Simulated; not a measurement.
# BiH2(SiH3) (SiBiH₅): single points with varied inputs

Aim: run BiH2(SiH3) (SiBiH₅) under a spread of inputs, and see what each costs and gives.

The runs use an electronic-structure code, Gaussian basis; the settings change from run to run.

**1. The relaxed structure**

The structure was relaxed beforehand with PBE-D4 in a triple-zeta def2 set. Bi takes a core potential in def2 sets; no spin-orbit term is included.

7 atoms, charge 0, spin multiplicity 1.

Atoms are counted from 1 here; the program's logs count them from 0.

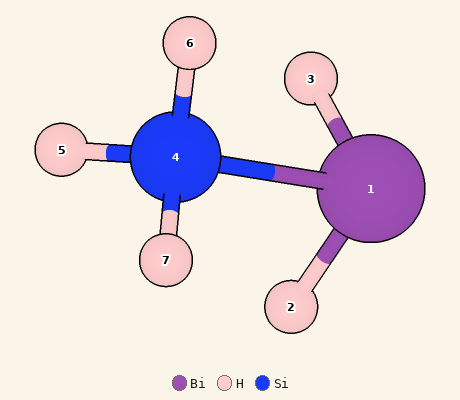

The structure; bismuth purple, hydrogen pink, silicon blue; atoms are numbered from 1 in the order of the file.

**2. PBE/def2-SVP**

This run has charge +1, multiplicity 2, high accuracy.

The input, in.yaml:

```yaml
crystal:
  periodic: [false, false, false]
  atoms:
    - {symbol: Bi, position_ang: [0.667710, 1.155679, 1.209862]}
    - {symbol: H, position_ang: [2.075305, 1.078573, 0.079080]}
    - {symbol: H, position_ang: [-0.144613, 2.339404, 0.112276]}
    - {symbol: Si, position_ang: [-0.479627, -0.844477, -0.166403]}
    - {symbol: H, position_ang: [-0.440535, -0.617560, -1.642690]}
    - {symbol: H, position_ang: [-1.906855, -0.985661, 0.262901]}
    - {symbol: H, position_ang: [0.228615, -2.125958, 0.144974]}
basis:
  gaussian: {orbitals: def2-SVP}
total_charge: 1
magnetization: {spin_polarized: true, initial_magnetization: 1}
hamiltonian: {xc: {name: PBE}}
accuracy: high
scf: {omitted_lower_state_checks: [starts]}
output: {forces: true}
```

Command:

```console
$ dft run in.yaml --threads 4 --pin off --events-out ev --progress --plain --max-ram 3916MiB
```

Standard output, cut to the lines that bear on the results:

```text
Functional definition: PBE
  name "PBE"
  cite "Perdew, Burke & Ernzerhof, Phys. Rev. Lett. 77, 3865 (1996) doi:10.1103/PhysRevLett.77.3865"
  parent pbe
[...]
1579 factors; integrals over basis functions are off by at most 4.2e-9 eV
[...]
mean field -13783.50669392 eV, -506.5345282050 hartree, gradient 2.6e-8 eV, S^2 0.752260; 0 other end points of the search recorded, 0 dependent functions left out
[...]
reference -13783.50669741 eV, -506.5345283333 hartree; 21, 20 occupied and 48, 49 virtual orbitals, 1579 factors
Total energy: -13783.50669741 eV, -506.5345283333 hartree
Atom 0 at     0.667710     1.155679     1.209862 Å, force     0.175581     0.329463    -0.683740 eV/Å
Atom 1 at     2.075305     1.078573     0.079080 Å, force     0.233934     0.224198     0.297696 eV/Å
Atom 2 at    -0.144613     2.339404     0.112276 Å, force     0.077347     0.312216     0.303765 eV/Å
Atom 3 at    -0.479627    -0.844477    -0.166403 Å, force    -1.170779    -2.078794    -0.333063 eV/Å
Atom 4 at    -0.440535    -0.617560    -1.642690 Å, force     0.367874     0.699650    -0.123800 eV/Å
Atom 5 at    -1.906855    -0.985661     0.262901 Å, force    -0.018059     0.347032     0.272101 eV/Å
Atom 6 at     0.228615    -2.125958     0.144974 Å, force     0.334101     0.166235     0.267041 eV/Å
Dipole moment:    -0.187198    -0.325826    -0.193671 e Å
Checks for a lower state left out: starts
```

Wall time 6 s (4 threads of Intel Xeon at 2.50GHz, shared host).

Largest force 2.409 eV/Å, ⟨S²⟩ 0.752.

**3. RPA/def2-SVP**

This run has multiplicity 3, restricted open-shell orbitals, coordinates scaled by 1.05, a grid of angular degree 23.

The input, in.yaml:

```yaml
crystal:
  periodic: [false, false, false]
  atoms:
    - {symbol: Bi, position_ang: [0.701096, 1.213463, 1.270355]}
    - {symbol: H, position_ang: [2.179070, 1.132502, 0.083034]}
    - {symbol: H, position_ang: [-0.151843, 2.456374, 0.117890]}
    - {symbol: Si, position_ang: [-0.503608, -0.886700, -0.174723]}
    - {symbol: H, position_ang: [-0.462562, -0.648438, -1.724825]}
    - {symbol: H, position_ang: [-2.002198, -1.034944, 0.276046]}
    - {symbol: H, position_ang: [0.240046, -2.232256, 0.152222]}
basis:
  gaussian: {orbitals: def2-SVP, final_grid: {core_spheres: 8, valence_spheres: 7, degree: 23}}
magnetization: {spin_polarized: false, initial_magnetization: 2}
hamiltonian: {xc: {name: PBE}}
correlation: {method: rpa}
scf: {omitted_lower_state_checks: [starts]}
```

Launched as before.

Standard output, cut to the lines that bear on the results:

```text
Functional definition: PBE
  name "PBE"
  cite "Perdew, Burke & Ernzerhof, Phys. Rev. Lett. 77, 3865 (1996) doi:10.1103/PhysRevLett.77.3865"
  parent pbe
[...]
760 factors; integrals over basis functions are off by at most 1.1e-3 eV
[...]
mean field -13788.38144564 eV, -506.7136720266 hartree, gradient 4.4e-6 eV, S^2 2.000000; 0 other end points of the search recorded, 0 dependent functions left out
[...]
9 core orbitals not correlated: weight in the atoms' cores, before any rotation towards them, 1.000 or more for the frozen orbitals, at most 0.000 for the correlated occupied ones
reference -13744.08814303 eV, -505.0859231787 hartree; 13, 11 occupied and 47, 49 virtual orbitals, 760 factors
Total energy: -13756.29324359 eV, -505.5344523514 hartree
Checks for a lower state left out: starts
```

Run time: 3.6 s. Hardware: 4 threads of Intel Xeon at 2.50GHz, shared host.

**4. BCCD(T)/def2-TZVP**

This run has atoms shaken by 0.08 Å, density fitting with def2-universal-jkfit, relativity set to scalar, the search for lower states set to light.

The input, in.yaml:

```yaml
crystal:
  periodic: [false, false, false]
  atoms:
    - {symbol: Bi, position_ang: [0.606462, 1.099096, 1.250171]}
    - {symbol: H, position_ang: [2.003288, 1.303194, 0.042742]}
    - {symbol: H, position_ang: [-0.113267, 2.398319, 0.082001]}
    - {symbol: Si, position_ang: [-0.490679, -0.751879, -0.153371]}
    - {symbol: H, position_ang: [-0.450885, -0.668455, -1.563083]}
    - {symbol: H, position_ang: [-1.894506, -1.099130, 0.257920]}
    - {symbol: H, position_ang: [0.105453, -2.153354, 0.220789]}
basis:
  gaussian: {orbitals: def2-TZVP, fitting: {mean_field: def2-universal-jkfit}}
hamiltonian: {xc: {name: HF}, pseudopotentials: {relativity: scalar}}
correlation: {method: bccd_t}
scf: {lower_state_search: light}
```

The command is unchanged.

Standard output, cut to the lines that bear on the results:

```text
Functional definition: HF
  name "HF"
  cite "Fock, Z. Phys. 61, 126 (1930) doi:10.1007/BF01340294"
  parent pbe
[...]
469 factors; integrals over basis functions are off by at most 8.0e-1 eV
[...]
mean field -13766.53845592 eV, -505.9109569602 hartree, gradient 1.6e-6 eV, S^2 0.000000; 0 other end points of the search recorded, 0 dependent functions left out
9 core orbitals not correlated: weight in the atoms' cores, before any rotation towards them, 1.000 or more for the frozen orbitals, at most 0.000 for the correlated occupied ones
reference -13766.53845592 eV, -505.9109569602 hartree; 12, 12 occupied and 96, 96 virtual orbitals, 469 factors
second order -15.39127759 eV of doubles, -0.00000000 eV of singles
cycle   1  -15.06539732 eV  change    3.3e-1 eV  update   1.1e-1
[...]
cycle  10  -15.64244467 eV  change    1.6e-5 eV  update   6.1e-6
perturbative correction -0.46492578 eV, -0.0170857073 hartree
Total energy: -13782.64582637 eV, -506.5028919063 hartree
Relativity: scalar
```

Wall time 8.5 s (4 threads of Intel Xeon at 2.50GHz, shared host); peak memory 0.56 GiB.

**5. CAM-B3LYP/def2-SVPD**

Set apart from the defaults: charge +1, multiplicity 2, atoms shaken by 0.08 Å.

The input, in.yaml:

```yaml
crystal:
  periodic: [false, false, false]
  atoms:
    - {symbol: Bi, position_ang: [0.595502, 1.181984, 1.327258]}
    - {symbol: H, position_ang: [2.175863, 1.166542, 0.242272]}
    - {symbol: H, position_ang: [-0.044871, 2.261626, 0.253088]}
    - {symbol: Si, position_ang: [-0.462919, -0.810416, -0.194915]}
    - {symbol: H, position_ang: [-0.472627, -0.676771, -1.658816]}
    - {symbol: H, position_ang: [-1.882896, -1.004890, 0.231409]}
    - {symbol: H, position_ang: [0.017201, -2.091269, 0.145886]}
basis:
  gaussian: {orbitals: def2-SVPD}
total_charge: 1
magnetization: {spin_polarized: true, initial_magnetization: 1}
hamiltonian: {xc: {name: CAM-B3LYP}}
```

Launched as before.

Standard output, cut to the lines that bear on the results:

```text
Functional definition: CAM-B3LYP
  name "CAM-B3LYP"
  cite "Yanai, Tew & Handy, Chem. Phys. Lett. 393, 51 (2004) doi:10.1016/j.cplett.2004.06.011"
  cite "Iikura, Tsuneda, Yanai & Hirao, J. Chem. Phys. 115, 3540 (2001) doi:10.1063/1.1383587"
  cite "Becke, Phys. Rev. A 38, 3098 (1988) doi:10.1103/PhysRevA.38.3098"
  cite "Lee, Yang & Parr, Phys. Rev. B 37, 785 (1988) doi:10.1103/PhysRevB.37.785"
  cite "Vosko, Wilk & Nusair, Can. J. Phys. 58, 1200 (1980) doi:10.1139/p80-159"
[...]
  # Exact exchange under (alpha + beta erf(omega r))/r, Becke's under what is left of 1/r.
[...]
949 factors; their error is unknown
418 factors; integrals over basis functions are off by at most 8.8e-6 eV
[...]
mean field -13785.79492291 eV, -506.6186190694 hartree, gradient 3.1e-5 eV, S^2 0.758317; 2 other end points of the search recorded, 0 dependent functions left out
reference -13785.79505228 eV, -506.6186238237 hartree; 21, 20 occupied and 75, 76 virtual orbitals, 949 factors
Total energy: -13785.79505228 eV, -506.6186238237 hartree
```

Wall time 5.5 s (4 threads of Intel Xeon at 2.50GHz, shared host).

⟨S²⟩ 0.758.

**6. All runs side by side**

```
              level  charge  multiplicity  geometry  functions  energy (eV)   time
       PBE/def2-SVP       1             2   relaxed         69   -13783.507    6 s
       RPA/def2-SVP       0             3    scaled         69   -13756.293  3.6 s
  BCCD(T)/def2-TZVP       0             1    shaken        117   -13782.646  8.5 s
CAM-B3LYP/def2-SVPD       1             2    shaken         96   -13785.795  5.5 s
```

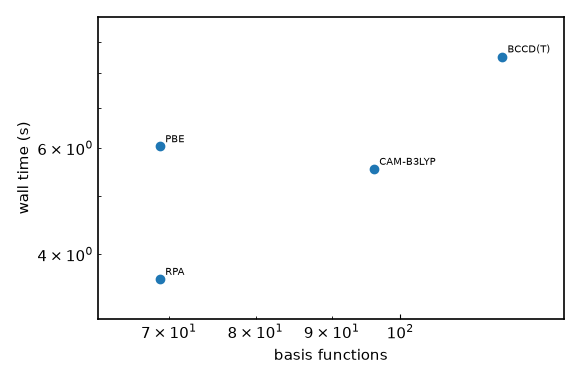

Wall time against the number of basis functions (shared host).

**7. Outcome**

| quantity | value |
| --- | --- |
| runs | 4 |
| quickest | RPA/def2-SVP, 3.6 s |
| slowest | BCCD(T)/def2-TZVP, 8.5 s |

The runs differ in state or geometry as well as level, so their energies can't be set against each other. Run time spans a factor of 2, from RPA/def2-SVP to BCCD(T)/def2-TZVP. The jobs differ in tasks and options as well as level.
